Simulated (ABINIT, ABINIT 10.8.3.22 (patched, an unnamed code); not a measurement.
**Diamond (Fd-3m, 2 atoms a cell): one start, several treatments of the self-energy**

How much does the gap of Diamond (Fd-3m, 2 atoms a cell) depend on the approximation to the self-energy?

Main program and level: ABINIT 10.8.3.22 (patched build); LDA and many-body steps on it, plane waves.

**The experiments to reproduce.**

- Gap 5.5 eV: band gap, experimental literature value; bulk crystal (quoted in “Fermi level pinning by defects can explain the large reported carbon 1s binding energy variations in diamond”, 2019, arxiv:1902.02958).

- Gap 5.47 eV: experimental band gap used as input; bulk crystal (quoted in “Enhanced Electron Emission Performance and Air‐Surface Stability in ScO‐Terminated Diamond for Thermionic Energy Converters”, 2024, pmc:11600692).

## (1) The structure

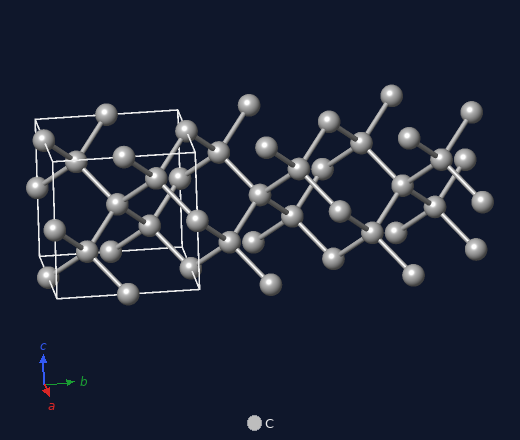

The cell as given, slightly off an axis (carbon light grey). 1×3×1 cells are drawn. This picture shows the conventional cell, with its axes. Some periodic images of atoms are drawn too.

The cell and positions come from the Crystallography Open Database and are kept as given unless a step says otherwise.

## (2) Empty states on the mesh, 6×6×6 mesh, 82 bands

This step: ABINIT 10.8.3.22 (patched build); DFT, LDA, plane waves, norm-conserving pseudopotentials.

The sums over transitions need many empty states on a uniform mesh; this step solves for them.

Input file run.abi:

```
acell 3*1.0 Angstrom
rprim 
  -0.000000000000 1.783370000000 1.783370000000
  1.783370000000 -0.000000000000 1.783370000000
  1.783370000000 1.783370000000 0.000000000000
ntypat 1
znucl 6
natom 2
typat 1 1
xred 
  -0.000000000000 0.000000000000 0.000000000000
  0.250000000000 0.250000000000 0.250000000000
pp_dirpath "pseudos"
pseudos "C.upf"
ecut 37
ngkpt 6 6 6
nshiftk 1
shiftk 0 0 0
kptopt 1
chksymbreak 0
iscf -2
irdden 1
istwfk *1
nband 82
nbdbuf 6
tolwfr 1e-09
nstep 60
prtvol 0
indata_prefix "in"
outdata_prefix "out"
tmpdata_prefix "tmp"
```

Launch:

```
$ abinit run.abi > log
```

Numbers of over 12 decimals in the logs are rounded to 6 here.

What it wrote:

```text
.Version 10.8.3.22 of ABINIT. v10.8.2 released Aug 2026.

 Symmetries : space group Fd -3 m (#227); Bravais cF (face-center cubic)
[... echo of the input left out ...]
== DATASET  1 ==================================================================
-   mpi_nproc: 1, omp_nthreads: -1 (-1 if OMP is not activated)

--- !DatasetInfo
iteration_state: {dtset: 1, }
dimensions: {natom: 2, nkpt: 16, mband: 82, nsppol: 1, nspinor: 1, nspden: 1, mpw: 869, }
cutoff_energies: {ecut:  37.0, pawecutdg:  -1.0, }
[...]
6.57540    6.57540    6.57540    6.74057    7.05613    7.05613    7.05613    7.54408
   7.54408    7.57980    7.57980    7.57980    7.59846    7.59846    7.59846    7.69686
   7.69686    7.69687
 prteigrs : prtvol=0 or 1, do not print more k-points.

== END DATASET(S) ==============================================================
================================================================================

 -outvars: echo values of variables after computation  --------
            nband          82
             nkpt          16
          spgroup         227
 [... the other variables as echoed above ...]

 Calculation completed.
```

It took 17 s on 1 MPI rank of Arm Neoverse V2, shared host; peak memory 0.07 GiB.

This step gave:

```yaml
gap: 4.162 eV
k_of_the_valence_top: 0, 0, 0
k_of_the_conduction_bottom: 0.3333, 0.3333, 0
least_direct_gap: 5.561 eV
k_points_computed: 16
lowest_point_of_the_top_converged_band_above_the_valence_top: 175.9665 eV
```

On this mesh the gap is 4.162 eV.

The density comes from a self-consistent run that is not shown.

## (3) Screening, 6×6×6 mesh, 33 bands, screening to 141.5 eV

The RPA dielectric matrix is built and inverted for each q.

This step: RPA screening on LDA, plane waves, norm-conserving pseudopotentials.

run.abi: that of step 2 with these lines changed.

```diff
@@ -20,10 +20,11 @@
 chksymbreak 0
-iscf -2
-irdden 1
 istwfk *1
-nband 82
-nbdbuf 6
-tolwfr 1e-09
-nstep 60
-prtvol 0
+occopt 1
+irdwfk 1
+optdriver 3
+nband 33
+ecuteps 5.2
+inclvkb 2
+awtr 1
+symchi 1
 indata_prefix "in"
```

Launch:

```
$ abinit run.abi > log
```

What it wrote:

```text
.Version 10.8.3.22 of ABINIT. v10.8.2 released Aug 2026.

 Symmetries : space group Fd -3 m (#227); Bravais cF (face-center cubic)
[... echo of the input left out ...]
== DATASET  1 ==================================================================
-   mpi_nproc: 1, omp_nthreads: -1 (-1 if OMP is not activated)

--- !DatasetInfo
iteration_state: {dtset: 1, }
dimensions: {natom: 2, nkpt: 16, mband: 33, nsppol: 1, nspinor: 1, nspden: 1, mpw: 869, }
cutoff_energies: {ecut:  37.0, pawecutdg:  -1.0, }
electrons: {nelect:   8.00000000E+00, charge:   0.00000000E+00, occopt:   1.00000000E+00, tsmear:   1.00000000E-02, }

 SCREENING: Calculation of the susceptibility and dielectric matrices

 Based on a program developped by R.W. Godby, V. Olevano, G. Onida, and L. Reining.
 Incorporated in ABINIT by V. Olevano, G.-M. Rignanese, and M. Torrent.
.Using double precision arithmetic ; gwpc =  8

[... cell and pseudopotentials left out ...]
--------------------------------------------------------------------------------

 ==== K-mesh for the wavefunctions ====
 Number of points in the irreducible wedge :    16
[... list of points left out ...]
 Together with 48 symmetry operations and time-reversal symmetry
 yields   216 points in the full Brillouin Zone.

 ==== Q-mesh for the screening function ====
 Number of points in the irreducible wedge :    16
[... list of points left out ...]
 Together with 48 symmetry operations and time-reversal symmetry
 yields   216 points in the full Brillouin Zone.

 setmesh: FFT mesh size selected  =    20x   20x   20
          total number of points  =         8000

 vcoul_init : cutoff-mode = AUXILIARY_FUNCTION
 q-points for optical limit:   1
     1)      0.000010    0.000020    0.000030

- screening: taking advantage of time-reversal symmetry
- Maximum band index for partially occupied states nbvw = 4
- Remaining bands to be divided among processors   nbcw = 29
- Number of bands treated by each node ~29

 Number of electrons calculated from density =    8.0000; Expected =    8.0000
 average of density, n =  0.104505
 r_s =    1.3170
 omega_plasma =   31.1835 [eV]

 calculating chi0 at frequencies [eV] :
  1    0.000000E+00    0.000000E+00
  2    0.000000E+00    3.118352E+01

--------------------------------------------------------------------------------
  q-point number  1        q = ( 0.000000, 0.000000, 0.000000) [r.l.u.]
--------------------------------------------------------------------------------
[... chi0 elements left out ...]
 For q-point:  0.000010 0.000020 0.000030
  dielectric constant =   5.8468
  dielectric constant without local fields =   6.2233

  Average fulfillment of the sum rule on Im[epsilon] for q-point    1 :     72.03  [%]
[... wings left out ...]
  q-point number  2        q = ( 0.166667, 0.000000, 0.000000) [r.l.u.]
--------------------------------------------------------------------------------
[... chi0 elements left out ...]
  Average fulfillment of the sum rule on Im[epsilon] for q-point    2 :     92.18  [%]

 [... 14 further q-points ...]
```

The job ended after 12 s (1 MPI rank; peak memory 0.13 GiB).

This step gave:

| Item | Value |
| --- | --- |
| ε∞ with local fields, on this mesh, along the program's q direction | 5.847 |
| the same without local fields | 6.223 |
| plasma frequency | 31.18 eV |
| plane waves in the screening matrix | 51 |

Local fields lower ε∞ by 6 %. On a Γ-centred mesh this coarse the value itself is usually too large, while a short band sum pulls it down.

## (4) G0W0, Godby-Needs plasmon pole

The self-energy is evaluated for the states that the input lists, and the levels follow from it, in one-shot runs by the linearised quasiparticle equation.

This step: G0W0 on LDA, plane waves, norm-conserving pseudopotentials.

run.abi: that of step 3 with these lines changed.

```diff
@@ -23,8 +23,17 @@
 irdwfk 1
-optdriver 3
+optdriver 4
 nband 33
+gwcalctyp 0
+ecutsigx 37
+symsigma 1
+nkptgw 2
+kptgw 
+  0.0000000000 0.0000000000 0.0000000000
+  0.3333333333 0.3333333333 0.0000000000
+bdgw 
+  2 7
+  3 6
 ecuteps 5.2
-inclvkb 2
-awtr 1
-symchi 1
+irdscr 1
+ppmodel 1
 indata_prefix "in"
```

Launch:

```
$ abinit run.abi > log
```

What it wrote:

```text
.Version 10.8.3.22 of ABINIT. v10.8.2 released Aug 2026.

 Symmetries : space group Fd -3 m (#227); Bravais cF (face-center cubic)
[... echo of the input left out ...]
== DATASET  1 ==================================================================
-   mpi_nproc: 1, omp_nthreads: -1 (-1 if OMP is not activated)

--- !DatasetInfo
iteration_state: {dtset: 1, }
dimensions: {natom: 2, nkpt: 16, mband: 33, nsppol: 1, nspinor: 1, nspden: 1, mpw: 869, }
cutoff_energies: {ecut:  37.0, pawecutdg:  -1.0, }
electrons: {nelect:   8.00000000E+00, charge:   0.00000000E+00, occopt:   1.00000000E+00, tsmear:   1.00000000E-02, }

 SIGMA: Calculation of the GW corrections

 Based on a program developped by R.W. Godby, V. Olevano, G. Onida, and L. Reining.
 Incorporated in ABINIT by V. Olevano, G.-M. Rignanese, and M. Torrent.
.Using double precision arithmetic ; gwpc =  8

[... cell and pseudopotentials left out ...]
--------------------------------------------------------------------------------

 ==== K-mesh for the wavefunctions ====
 Number of points in the irreducible wedge :    16
[... list of points left out ...]
 Together with 48 symmetry operations and time-reversal symmetry
 yields   216 points in the full Brillouin Zone.

 ==== Q-mesh for screening function ====
 Number of points in the irreducible wedge :    16
[... list of points left out ...]
 Together with 48 symmetry operations and time-reversal symmetry
 yields   216 points in the full Brillouin Zone.

 vcoul_init : cutoff-mode = AUXILIARY_FUNCTION
 q-points for optical limit:   1
     1)      0.000010    0.000020    0.000030
 setmesh: FFT mesh size selected  =    32x   32x   32
          total number of points  =        32768

 Number of electrons calculated from density =    8.0000; Expected =    8.0000
 average of density, n =  0.104505
 r_s =    1.3170
 omega_plasma =   31.1835 [eV]

 === KS Band Gaps ===
  >>>> For spin  1
   Minimum direct gap =   5.5609 [eV], located at k-point      :   0.0000  0.0000  0.0000
   Fundamental gap    =   4.1619 [eV], Top of valence bands at :   0.0000  0.0000  0.0000
                                       Bottom of conduction at :   0.3333  0.3333  0.0000
 SIGMA fundamental parameters:
 PLASMON POLE MODEL  1
 number of plane-waves for SigmaX                  869
 number of plane-waves for SigmaC and W             51
 number of plane-waves for wavefunctions           869
 number of bands                                    33
 number of independent spin polarizations            1
 number of spinorial components                      1
 number of k-points in IBZ                          16
 number of q-points in IBZ                          16
 number of symmetry operations                      48
 number of k-points in BZ                          216
 number of q-points in BZ                          216
 number of frequencies for dSigma/dE                 9
 frequency step for dSigma/dE [eV]                0.25
 number of omega for Sigma on real axis              0
 max omega for Sigma on real axis  [eV]           0.00
 zcut for avoiding poles [eV]                     0.10

 EPSILON^-1 parameters (SCR file):
 dimension of the eps^-1 matrix on file             51
 dimension of the eps^-1 matrix used                51
 number of plane-waves for wavefunctions           869
 number of bands                                    33
 number of q-points in IBZ                          16
 number of frequencies                               2
 number of real frequencies                          1
 number of imag frequencies                          1

 matrix elements of self-energy operator (all in [eV])

 Perturbative Calculation

--- !SelfEnergy_ee
iteration_state: {dtset: 1, }
kpoint     : [   0.000,    0.000,    0.000, ]
spin       : 1
KS_gap     :    5.561
QP_gap     :    7.289
Delta_QP_KS:    1.728
data: !SigmaeeData |
     Band     E0 <VxcDFT>   SigX SigC(E0)      Z dSigC/dE  Sig(E)    E-E0       E
        2  10.035 -16.825 -19.311   1.997   0.832  -0.202 -17.231  -0.407   9.628
        3  10.035 -16.825 -19.311   1.997   0.832  -0.202 -17.231  -0.407   9.628
        4  10.035 -16.825 -19.311   1.997   0.832  -0.202 -17.231  -0.407   9.628
        5  15.596 -15.621  -9.487  -4.549   0.833  -0.200 -14.300   1.321  16.917
        6  15.596 -15.621  -9.487  -4.549   0.833  -0.200 -14.300   1.321  16.917
        7  15.596 -15.621  -9.487  -4.549   0.833  -0.200 -14.300   1.321  16.917

--- !SelfEnergy_ee
iteration_state: {dtset: 1, }
kpoint     : [   0.333,    0.333,    0.000, ]
spin       : 1
KS_gap     :    9.488
QP_gap     :   11.203
Delta_QP_KS:    1.715
data: !SigmaeeData |
     Band     E0 <VxcDFT>   SigX SigC(E0)      Z dSigC/dE  Sig(E)    E-E0       E
        3   4.709 -15.944 -20.324   3.444   0.818  -0.223 -16.709  -0.765   3.944
        4   4.709 -15.944 -20.324   3.444   0.818  -0.223 -16.709  -0.765   3.944
        5  14.197 -14.412  -8.811  -4.472   0.841  -0.188 -13.462   0.950  15.147
        6  17.756 -13.422  -7.015  -5.201   0.842  -0.188 -12.407   1.015  18.771

== END DATASET(S) ==============================================================
================================================================================

 -outvars: echo values of variables after computation  --------
           etotal      0.0000000000E+00
            nband          33
             nkpt          16
          spgroup         227
 [... the other variables as echoed above ...]

 Calculation completed.
```

Elapsed: 2.7 s, on 1 MPI rank; peak memory 0.14 GiB.

This step gave:

```yaml
g0w0_gap_on_the_points_computed: 5.519 eV
starting_gap_on_the_mesh: 4.162 eV
k_of_the_valence_top: 0, 0, 0
k_of_the_conduction_bottom: 0.3333, 0.3333, 0
z_at_the_valence_top: 0.832
z_at_the_conduction_bottom: 0.841
least_direct_g0w0_gap_on_the_computed_points: 7.289 eV
```

The gap on the mesh goes from 4.16 eV to 5.52 eV, a correction of +1.36 eV.

## (5) G0W0, Engel-Farid plasmon pole

run.abi: that of step 4 with these lines changed.

```diff
@@ -37,3 +37,3 @@
 irdscr 1
-ppmodel 1
+ppmodel 4
 indata_prefix "in"
```

Launch:

```
$ abinit run.abi > log
```

What it wrote:

```text
.Version 10.8.3.22 of ABINIT. v10.8.2 released Aug 2026.

 Symmetries : space group Fd -3 m (#227); Bravais cF (face-center cubic)
[... echo of the input left out ...]
== DATASET  1 ==================================================================
-   mpi_nproc: 1, omp_nthreads: -1 (-1 if OMP is not activated)

--- !DatasetInfo
iteration_state: {dtset: 1, }
dimensions: {natom: 2, nkpt: 16, mband: 33, nsppol: 1, nspinor: 1, nspden: 1, mpw: 869, }
cutoff_energies: {ecut:  37.0, pawecutdg:  -1.0, }
electrons: {nelect:   8.00000000E+00, charge:   0.00000000E+00, occopt:   1.00000000E+00, tsmear:   1.00000000E-02, }

 SIGMA: Calculation of the GW corrections

 Based on a program developped by R.W. Godby, V. Olevano, G. Onida, and L. Reining.
 Incorporated in ABINIT by V. Olevano, G.-M. Rignanese, and M. Torrent.
.Using double precision arithmetic ; gwpc =  8

[... cell and pseudopotentials left out ...]
--------------------------------------------------------------------------------

 ==== K-mesh for the wavefunctions ====
 Number of points in the irreducible wedge :    16
[... list of points left out ...]
 Together with 48 symmetry operations and time-reversal symmetry
 yields   216 points in the full Brillouin Zone.

 ==== Q-mesh for screening function ====
 Number of points in the irreducible wedge :    16
[... list of points left out ...]
 Together with 48 symmetry operations and time-reversal symmetry
 yields   216 points in the full Brillouin Zone.

 vcoul_init : cutoff-mode = AUXILIARY_FUNCTION
 q-points for optical limit:   1
     1)      0.000010    0.000020    0.000030
 setmesh: FFT mesh size selected  =    32x   32x   32
          total number of points  =        32768

 Number of electrons calculated from density =    8.0000; Expected =    8.0000
[...]
number of omega for Sigma on real axis              0
 max omega for Sigma on real axis  [eV]           0.00
 zcut for avoiding poles [eV]                     0.10

 EPSILON^-1 parameters (SCR file):
 dimension of the eps^-1 matrix on file             51
 dimension of the eps^-1 matrix used                51
 number of plane-waves for wavefunctions           869
 number of bands                                    33
 number of q-points in IBZ                          16
 number of frequencies                               2
 number of real frequencies                          1
 number of imag frequencies                          1

 matrix elements of self-energy operator (all in [eV])

 Perturbative Calculation

--- !SelfEnergy_ee
iteration_state: {dtset: 1, }
kpoint     : [   0.000,    0.000,    0.000, ]
spin       : 1
KS_gap     :    5.561
QP_gap     :    7.368
Delta_QP_KS:    1.807
data: !SigmaeeData |
     Band     E0 <VxcDFT>   SigX SigC(E0)      Z dSigC/dE  Sig(E)    E-E0       E
        2  10.035 -16.825 -19.311   1.761   0.843  -0.186 -17.436  -0.611   9.424
        3  10.035 -16.825 -19.311   1.761   0.843  -0.186 -17.436  -0.611   9.424
        4  10.035 -16.825 -19.311   1.761   0.843  -0.186 -17.436  -0.611   9.424
[...]
--- !SelfEnergy_ee
iteration_state: {dtset: 1, }
kpoint     : [   0.333,    0.333,    0.000, ]
spin       : 1
KS_gap     :    9.488
QP_gap     :   11.311
Delta_QP_KS:    1.822
data: !SigmaeeData |
     Band     E0 <VxcDFT>   SigX SigC(E0)      Z dSigC/dE  Sig(E)    E-E0       E
[...]
5  14.197 -14.412  -8.811  -4.658   0.853  -0.172 -13.607   0.805  15.002
        6  17.756 -13.422  -7.015  -5.357   0.855  -0.170 -12.524   0.898  18.654

== END DATASET(S) ==============================================================
================================================================================

 -outvars: echo values of variables after computation  --------
           etotal      0.0000000000E+00
            nband          33
             nkpt          16
          spgroup         227
 [... the other variables as echoed above ...]

 Calculation completed.
```

Elapsed: 2.1 s, on 1 MPI rank; peak memory 0.14 GiB.

This step gave:

- G0W0 gap on the points computed: 5.578 eV
- starting gap on the mesh: 4.162 eV
- k of the valence top: 0, 0, 0
- k of the conduction bottom: 0.3333, 0.3333, 0
- Z at the valence top: 0.843
- Z at the conduction bottom: 0.853
- least direct G0W0 gap on the computed points: 7.368 eV

Against G0W0 in ABINIT (6×6×6 mesh, 33 bands, screening to 141.5 eV, Godby-Needs plasmon pole), the gap moves by +0.059 eV.

## (6) G0W0, von der Linden-Horsch plasmon pole

run.abi: that of step 5 with these lines changed.

```diff
@@ -37,3 +37,3 @@
 irdscr 1
-ppmodel 4
+ppmodel 3
 indata_prefix "in"
```

Launch:

```
$ abinit run.abi > log
```

What it wrote:

```text
.Version 10.8.3.22 of ABINIT. v10.8.2 released Aug 2026.

 Symmetries : space group Fd -3 m (#227); Bravais cF (face-center cubic)
[... echo of the input left out ...]
== DATASET  1 ==================================================================
-   mpi_nproc: 1, omp_nthreads: -1 (-1 if OMP is not activated)

--- !DatasetInfo
iteration_state: {dtset: 1, }
dimensions: {natom: 2, nkpt: 16, mband: 33, nsppol: 1, nspinor: 1, nspden: 1, mpw: 869, }
cutoff_energies: {ecut:  37.0, pawecutdg:  -1.0, }
[...]
Band     E0 <VxcDFT>   SigX SigC(E0)      Z dSigC/dE  Sig(E)    E-E0       E
[...]
5  14.197 -14.412  -8.811  -4.717   0.860  -0.163 -13.652   0.760  14.958
        6  17.756 -13.422  -7.015  -5.429   0.862  -0.160 -12.578   0.844  18.600

== END DATASET(S) ==============================================================
================================================================================

 -outvars: echo values of variables after computation  --------
           etotal      0.0000000000E+00
            nband          33
             nkpt          16
          spgroup         227
 [... the other variables as echoed above ...]

 Calculation completed.
```

Elapsed: 2.1 s, on 1 MPI rank; peak memory 0.14 GiB.

This step gave:

```
G0W0 gap on the points computed              : 5.541 eV
starting gap on the mesh                     : 4.162 eV
k of the valence top                         : 0, 0, 0
k of the conduction bottom                   : 0.3333, 0.3333, 0
least direct G0W0 gap on the computed points : 7.357 eV
```

Against G0W0 in ABINIT (6×6×6 mesh, 33 bands, screening to 141.5 eV, Godby-Needs plasmon pole), the gap moves by +0.022 eV.

(Continued in part 2 of 2.)

[Paths, hosts, dates, memory and timing lines, banners, echoed tables and standing remarks are left out of the program output.]

[Logs are printed without paths, hosts, clocks, repeated set-up lines and the standing remarks that a program may print on its own settings, such as how far it seeks lower states.]

[Runs of the session that timed out or met a known fault of the program may be left out.]

[Hosts, paths, dates, database ids (printed as entryN), source tags and the programs' standing remarks are cut or masked in the printed files.]

[G0W0 gaps are taken among the corrected bands and points alone; a level outside them can change the order at an edge.]

[Where the unnamed code stands beside ABINIT at settings called matched, ABINIT's density can come from a denser mesh and the files from another edition; pairs whose starting gaps differed by over 0.03 eV were left out, so agreement reads better than it is.]
